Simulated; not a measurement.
**GaSbSe$_{4}$: single-point calculation**

- system: GaSbSe$_{4}$ (6 atoms in the cell)
- method: DFT PBE, scalar-relativistic, plane waves, PAW, no spin polarisation

The structure was made by a generator, so it may or may not be a known phase. Figures and captions count atoms from 1; the log counts them from 0 in places.

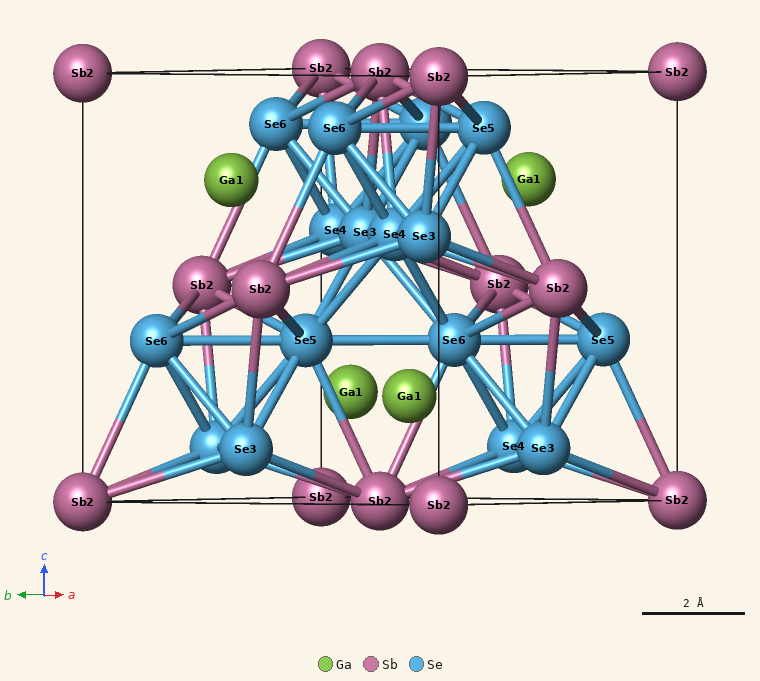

*The input geometry (ball-and-stick view of the cell 4 times as large as that of the calculation, set on its symmetry axes, seen at an oblique angle; atoms are numbered from 1 in the order of the input).*

Input:
```yaml
crystal:
  lattice:
    - [0.0, 4.23831364, 4.23831364]
    - [4.23831364, 0.0, 4.23831364]
    - [4.23831364, 4.23831364, 0.0]
  atoms:
    - { symbol: Ga, position: [0.75, 0.75, 0.75] }
    - { symbol: Sb, position: [0.0, 0.0, 0.0] }
    - { symbol: Se, position: [0.37538324, 0.37538324, 0.87385029] }
    - { symbol: Se, position: [0.87385029, 0.37538324, 0.37538324] }
    - { symbol: Se, position: [0.37538324, 0.37538324, 0.37538324] }
    - { symbol: Se, position: [0.37538324, 0.87385029, 0.37538324] }
basis:
  ecutwfc: 420
kpoints:
  mp_grid: { grid: [4, 4, 4] }
hamiltonian:
  xc: pbe
scf:
  occupations: { method: gaussian, width: 0.1 }
  lower_state_search: "off"
output:
  forces: true
  stress: true
  eigenvalues: true
```

Launch command:
```bash
dft run input.yaml --threads 1 --pin off --max-ram 2048MiB --backend cpu --events-out ev --progress --plain --runs-dir out
```

The program's output:
```
Engine: dft, x86_64-unknown-linux-gnu
Pseudopotentials: kind: paw
Pseudopotential: Ga, paw, valence charge 13, recommended cutoff 420 eV (normal), Ga.paw
Pseudopotential: Sb, paw, valence charge 15, recommended cutoff 420 eV (normal), Sb.paw
Pseudopotential: Se, paw, valence charge 16, recommended cutoff 420 eV (normal), Se.paw
Functional definition: PBE
  parameter kappa = 0.804
  parameter beta = 0.06672455060314922
  exchange = pbe_x(kappa = kappa, mu = beta*pi^2/3)
  correlation = pbe_c(beta = beta)
Crystal: 6 atoms, lattice volume = 152.268 Å³
Basis set: ecut = 420 eV, 2975 PW (Γ), exchange–correlation on 90×90×90 points (8 copies of the dense FFT grid, shifted against one another)
Bands: 56, of which v1, the nominal top of the filled ones, is band 46 counted from 1 (45 counted from 0)
Symmetry: 24 space group operations
Space group: F-43m (ITA 216), of the structure as read, at distance tolerance 5.3e-5 Å
k-points: 8 of 64 (time reversal used)
Non-local potential: Ga, projectors of the file, l = 0: 2, l = 1: 2, l = 2: 3, l = 3: 1
Non-local potential: Sb, projectors of the file, l = 0: 2, l = 1: 2, l = 2: 2, l = 3: 2
Non-local potential: Se, projectors of the file, l = 0: 2, l = 1: 2, l = 2: 3, l = 3: 1
PAW form: soft (Blöchl's): semilocal exchange-correlation on the pseudo side does not see the compensation charge
PAW one-centre angular grid: Ga, 590 points (default); XC on 64 Gauss nodes
PAW one-centre angular grid: Sb, 590 points (default); XC on 64 Gauss nodes
PAW one-centre angular grid: Se, 590 points (default); XC on 64 Gauss nodes
Initial density: superposition of atomic densities (neutral atoms: chi_scale 0, normalization atom), corrected by the library's trained network
Initial wavefunctions: pseudopotential atomic-orbital guess
Functional: x = pbe(κ = 0.804, μ = 0.2195149727645171), c = pbe(β = 0.06672455060314922)
SCF iter   1: F=—  HF=-32140.380686 eV  |F-HF|=—  |Δ(HF+E_count)|=         —  Δρ=3.01e-3  dr2=3.56e-2  ethr=1.77e-3  ⟨swp⟩=9.0  Hψ=1790  notcnv=0  defer=1
preconditioner: auto → Kerker (q_TF=auto, 2.509 Å⁻¹)  [metal: Δε(μ)=0.055 eV  Ē_g=10.792 eV  σ=0.100 eV  W_gap=0.30  n_scr=50 (ndim 8)  ℏωp=19.5 eV  f_vac=0.000  D(μ)=13.52/eV (n_scr^D=168)]
SCF iter   2: F=—  HF=-32140.376014 eV  |F-HF|=—  |Δ(HF+E_count)|=   4.67e-3  Δρ=1.83e-3  dr2=1.58e-2  ethr=3.87e-5  ⟨swp⟩=1.0  Hψ=520  notcnv=0
SCF iter   3: F=—  HF=-32140.373614 eV  |F-HF|=—  |Δ(HF+E_count)|=   2.40e-3  Δρ=4.80e-4  dr2=9.80e-4  ethr=1.71e-5  ⟨swp⟩=2.0  Hψ=511  notcnv=0
SCF iter   4: F=—  HF=-32140.373364 eV  |F-HF|=—  |Δ(HF+E_count)|=   2.50e-4  Δρ=2.75e-4  dr2=3.41e-4  ethr=1.06e-6  ⟨swp⟩=2.0  Hψ=778  notcnv=0
SCF iter   5: F=—  HF=-32140.373307 eV  |F-HF|=—  |Δ(HF+E_count)|=   5.67e-5  Δρ=1.17e-4  dr2=3.43e-5  ethr=3.71e-7  ⟨swp⟩=2.0  Hψ=595  notcnv=0
SCF iter   6: F=—  HF=-32140.373318 eV  |F-HF|=—  |Δ(HF+E_count)|=   1.10e-5  Δρ=5.03e-5  dr2=5.41e-6  ethr=3.73e-8  ⟨swp⟩=2.5  Hψ=782  notcnv=0
SCF iter   7: F=—  HF=-32140.373315 eV  |F-HF|=—  |Δ(HF+E_count)|=   2.67e-6  Δρ=1.98e-5  dr2=1.01e-6  ethr=5.88e-9  ⟨swp⟩=2.0  Hψ=636  notcnv=0
SCF iter   8: F=—  HF=-32140.373315 eV  |F-HF|=—  |Δ(HF+E_count)|=   2.02e-7  Δρ=7.81e-6  dr2=1.51e-7  ethr=1.10e-9  ⟨swp⟩=2.1  Hψ=609  notcnv=0
SCF iter   9: F=-32140.373315 eV  HF=-32140.373315 eV  |F-HF|=1.11e-8  |Δ(HF+E_count)|=   5.68e-9  Δρ=2.13e-6  dr2=1.51e-8  ethr=1.09e-10  ⟨swp⟩=9.4  Hψ=1754  notcnv=0
SCF 1 converged in 9 iterations: F = -32140.373315 eV  dr2 = 1.51e-8
  greatest PAW one-centre occupation: 1.000 electrons in one spin orbital (limit 2), on the Se atom at site 3 (counted from 0), in its partial waves of l = 2
SCF converged after 9 iterations
Free energy (F): -32140.373315 eV
Harris-Foulkes:  -32140.373315 eV  (|F-HF|=1.11e-8)
Internal energy: -32140.300930 eV  (E = F + TS)
E sigma→0 (E₀):  -32140.337123 eV
Entropy (-TS):   -0.072385 eV (-12.064 meV/atom)
Fermi energy:    8.581523 eV
--- Per-component energies (eV) ---
  E_band       = -1768.676900
  E_kinetic    = 780.430817
  E_local      = -12919.028734  (includes V_loc(G=0)·N_el)
  E_nonlocal   = -1596.893691
  E_hartree    = 6263.343777
  E_xc         = -618.234370
  E_vxc        = -537.975923  (∫ρ·V_xc dr)
  E_paw        = -14203.758178  (= ΣΔE_a)
  E_vpaw       = -21.893615  (= ΣTr[D̂ρ^β])
  E_aug_tail   = -0.002482  (compensation charges beyond the density's cutoff)
  E_ewald      = -9846.158069
  E_smearing   = -0.072385  (= −TS)
  E_closure    = -0.000000  (closes the sum)
  Σ components = -32140.373315   (vs F -32140.373315, Δ=0.00e0)
--- Forces (eV/Å), atoms counted from 1 ---
  atom   1  Ga     0.00000000     0.00000000     0.00000000
  atom   2  Sb     0.00000000    -0.00000000     0.00000000
  atom   3  Se    -0.07484258    -0.07484258     0.07484258
  atom   4  Se     0.07484258    -0.07484258    -0.07484258
  atom   5  Se     0.07484258     0.07484258     0.07484258
  atom   6  Se    -0.07484258     0.07484258    -0.07484258
  max |Σ_I F_I| component: 2.78e-17 eV/Å
--- Stress (GPa, compression-positive) ---
       -2.374139      -0.000000       0.000000
        0.000000      -2.374139      -0.000000
        0.000000      -0.000000      -2.374139
  P = ⅓ Tr σ = -2.3741 GPa (-23.741 kbar)
--- Band table (eV; the first three rows and the last of 8) ---
  k-point 0: bands = ["-39.7132", "-39.7032", "-39.7032", "-39.7032", "-39.6791", "-39.6791", "-39.6773", "-39.6773", "-39.6773", "-39.6672", "-39.6672", "-39.6672", "-39.5856", "-39.5856", "-39.5856", "-39.5847", "-39.5847", "-39.5824", "-39.5824", "-39.5824", "-20.9684", "-20.9684", "-20.9684", "-20.9654", "-20.9654", "-6.3682", "-6.3302", "-6.3302", "-6.3302", "-6.3271", "-6.3271", "-3.4395", "-3.4395", "-3.4395", "-0.1464", "1.8852", "3.6990", "3.6990", "3.6990", "4.2877", "5.2469", "5.2469", "7.4510", "7.4510", "7.4510", "9.5119", "9.5119", "9.5119", "10.1884", "10.1884", "10.1884", "12.9918", "12.9918", "12.9918", "15.2362", "15.6719"]
  k-point 1: bands = ["-39.7121", "-39.7040", "-39.7030", "-39.7030", "-39.6786", "-39.6786", "-39.6776", "-39.6764", "-39.6764", "-39.6687", "-39.6687", "-39.6672", "-39.5856", "-39.5854", "-39.5854", "-39.5846", "-39.5846", "-39.5828", "-39.5828", "-39.5824", "-20.9684", "-20.9684", "-20.9684", "-20.9655", "-20.9655", "-6.3342", "-6.3299", "-6.3299", "-6.3275", "-6.3275", "-6.1361", "-3.9709", "-3.4646", "-3.4646", "-0.2812", "2.4787", "3.5440", "3.9209", "3.9209", "4.9607", "5.1396", "5.1396", "7.9976", "8.0908", "8.0908", "8.5969", "8.5969", "9.2315", "9.5359", "10.2345", "10.2345", "11.3562", "12.6109", "12.6109", "15.7772", "16.4226"]
  k-point 2: bands = ["-39.7107", "-39.7052", "-39.7029", "-39.7029", "-39.6784", "-39.6784", "-39.6779", "-39.6742", "-39.6742", "-39.6712", "-39.6712", "-39.6672", "-39.5856", "-39.5851", "-39.5851", "-39.5842", "-39.5842", "-39.5835", "-39.5835", "-39.5825", "-20.9684", "-20.9683", "-20.9683", "-20.9655", "-20.9655", "-6.3345", "-6.3299", "-6.3299", "-6.3276", "-6.3276", "-5.7722", "-4.5916", "-3.4889", "-3.4889", "-0.3864", "2.7388", "3.8164", "3.9572", "3.9572", "5.9564", "5.9564", "6.4645", "6.6037", "6.6037", "7.0814", "8.2437", "9.3249", "9.3249", "9.5602", "10.5034", "10.5034", "11.6936", "12.0698", "12.0698", "14.8500", "15.7359"]
  k-point 7: bands = ["-39.7082", "-39.7078", "-39.7026", "-39.7026", "-39.6784", "-39.6783", "-39.6756", "-39.6756", "-39.6728", "-39.6724", "-39.6700", "-39.6700", "-39.5853", "-39.5853", "-39.5846", "-39.5845", "-39.5840", "-39.5839", "-39.5831", "-39.5831", "-20.9684", "-20.9683", "-20.9683", "-20.9655", "-20.9654", "-6.3338", "-6.3330", "-6.3294", "-6.3283", "-6.3278", "-5.1971", "-5.1582", "-3.6201", "-3.5846", "-0.4590", "2.5858", "3.9676", "4.1274", "5.8118", "5.9251", "6.0125", "6.0633", "6.1787", "6.5722", "7.8927", "8.1487", "8.9055", "9.3188", "9.3385", "9.3784", "9.7046", "11.3357", "11.7813", "12.1810", "15.6460", "15.6860"]
```

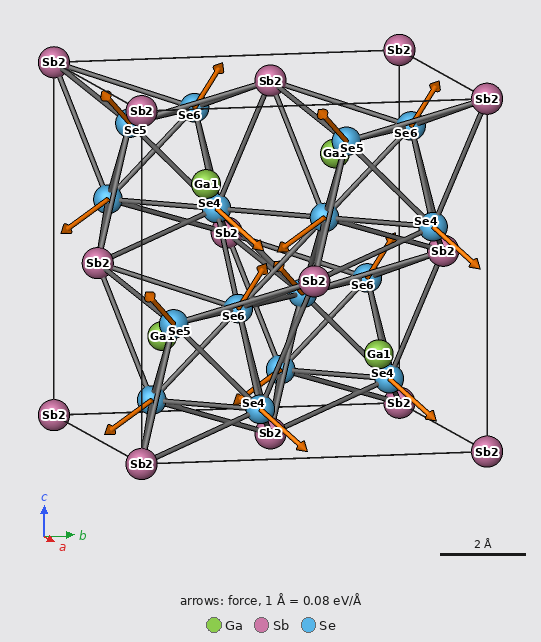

*Forces on the atoms as orange arrows (ball-and-stick view of the cell 4 times as large as that of the calculation, set on its symmetry axes, seen slightly off an axis; atoms are numbered from 1 in the order of the input).*

The largest act on all 4 Se atoms (0.13 eV/Å). The geometry is not a stationary point of this energy.

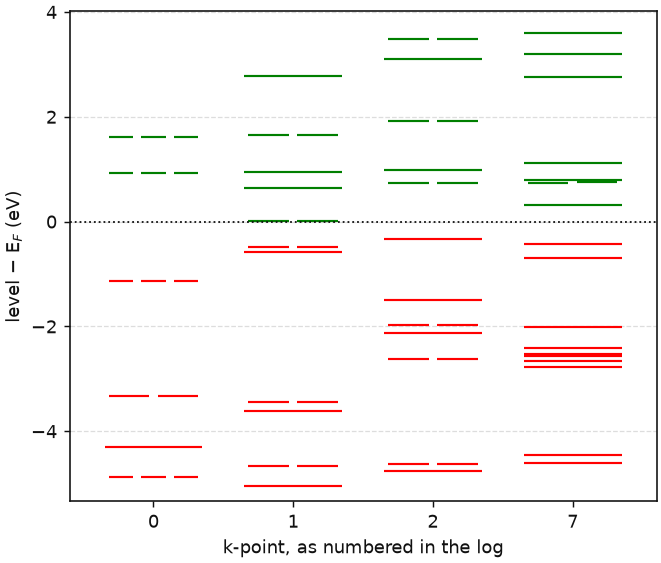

*Kohn–Sham levels near the Fermi level (dotted) at the few k-points that the log prints; levels within 0.02 eV of each other stand side by side.*

The system is metallic on the full mesh.

Key numbers:

```tsv
quantity	value
outcome	converged
space group (tolerance 0.01 Å)	F-43m (216)
electrons treated	92
free energy	−32140.3733 eV
Fermi energy	8.582 eV
gap on the k-point mesh	none (metallic)
pressure	−2.37 GPa
largest force (length of the vector)	0.130 eV/Å
hardware	1 thread of Intel Xeon (Granite Rapids), 16 GiB of memory available, shared host
wall time	3.1 s
peak memory	0.48 GiB
```
